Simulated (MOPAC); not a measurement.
**CHClF2 (SMILES FC(F)Cl) at PM7**

We compute a structure relaxation of CHClF2. 

The results are computed with MOPAC 23.2.5.

4 further runs of the same task are left out: 1 that didn't finish, 3 set aside as unsound or not needed.

### 1 The system as given

CHClF2: 5 atoms, total charge 0, spin state singlet. As SMILES, `FC(F)Cl`. All atoms were displaced at random from a relaxed shape. The run starts from this shape.

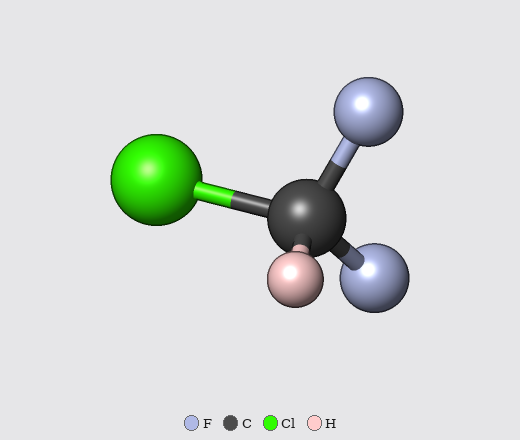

The structure, seen from a chosen angle (fluorine light blue, carbon dark grey, chlorine green, hydrogen pink).

### 2 A structure relaxation at PM7

The input, run.mop:

```
PM7 GNORM=0.02 GRADIENTS DISP BONDS CYCLES=300 AUX(PRECISION=6) T=10M THREADS=1
CHClF2 charge 0

F      0.044896    -0.581995     1.215806
C      0.107677     0.018936     0.024133
F      0.835578    -0.757072    -0.780197
Cl    -1.501002     0.190749    -0.639791
H      0.548438     1.002146     0.129693
```

Launch:

```bash
$ mopac run.mop
```

What values should one expect? Wanted: total energy at the end; dipole moment; HOMO energy; LUMO energy; HOMO–LUMO gap; dispersion energy; heat of formation.

**Answer.** As computed:

At PM7:

| quantity | value |
| --- | --- |
| total energy at the end | -49.05231 Eh |
| dipole moment | 2.03 D |
| HOMO energy | -11.84 eV |
| LUMO energy | -0.26 eV |
| HOMO–LUMO gap | 11.59 eV |
| dispersion energy | -0.21 kJ/mol |
| heat of formation | -111.2 kcal/mol |

In words: At the final geometry: Bond lengths: F1–C2 1.333 Å, C2–F3 1.333 Å, C2–Cl4 1.777 Å, C2–H5 1.126 Å. Angles: F1–C2–F3 104.0°, F1–C2–Cl4 107.2°, F3–C2–Cl4 107.2°, F1–C2–H5 113.7°, F3–C2–H5 113.8°, Cl4–C2–H5 110.4°. The optimisation took 24 steps and changed the energy by -0.080 eV. The measured heat of formation at 298 K is -115.4 kcal/mol (Active Thermochemical Tables); the method is off by +4.1 kcal/mol.

**Sources of the measured values.**

From Active Thermochemical Tables, for the gas at 298.15 K: heat of formation -115.4 kcal/mol.

Cost: the MOPAC run behind this (5 atoms in its input) took 0.1 s on one thread of Arm Neoverse N1. The host was shared with other jobs.
